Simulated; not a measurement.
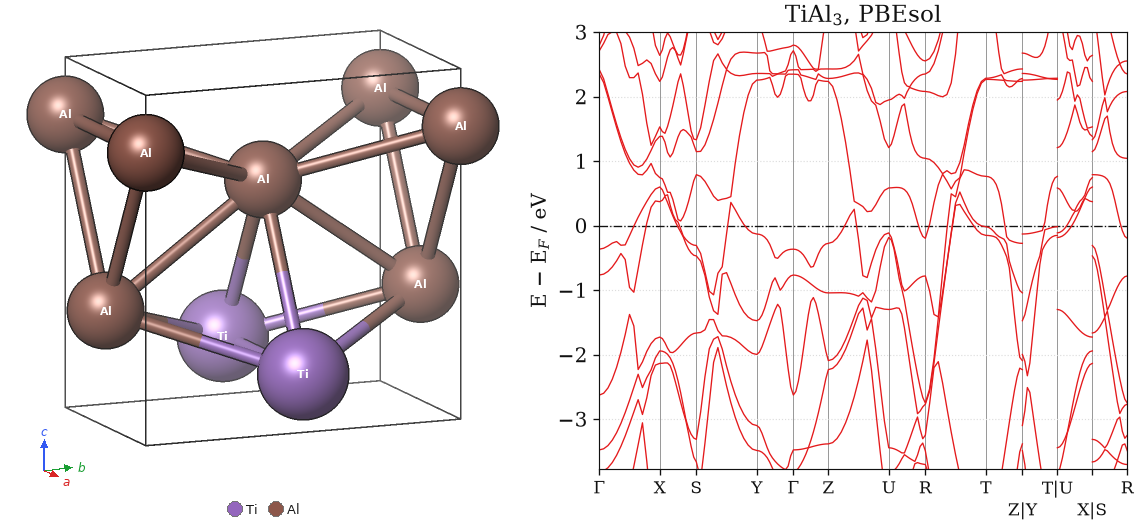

Band structure of TiAl3, space group Pmm2, 4 atoms in the cell (a = 2.84 Å, b = 4.68 Å, c = 4.90 Å, α = 90.00°, β = 90.00°, γ = 90.00°), beside the structure. PBEsol, built-in PAW earlier set, no spin polarisation, no spin-orbit coupling, 9×6×6 k mesh, 900 eV cutoff, Fermi-Dirac smearing of 0.05 eV. Energies are counted from the Fermi level.

A metal: bands cross the Fermi level along this path. At Z the nearest levels lie 0.28 eV below and 2.24 eV above the Fermi level.

The PAW data sets were made with another functional. The cell comes from a database of computed structures, and whether it is the stable form of this composition wasn't checked. Bands are joined in order of energy, so crossings between the computed points show as kinks or gaps. In reduced coordinates of the cell that was run, X is (0.5, 0, 0), S is (0.5, 0.5, 0), Y is (0, 0.5, 0), Z is (0, 0, 0.5), U is (0.5, 0, 0.5), R is (0.5, 0.5, 0.5) and T is (0, 0.5, 0.5).

Cost: the PBEsol band structure behind this (4 atoms in its input) took 2.1 min (wall time) on 2 threads of Arm Neoverse N1, with a peak memory of 0.93 GiB. The host was shared with other jobs. The program was a development build.
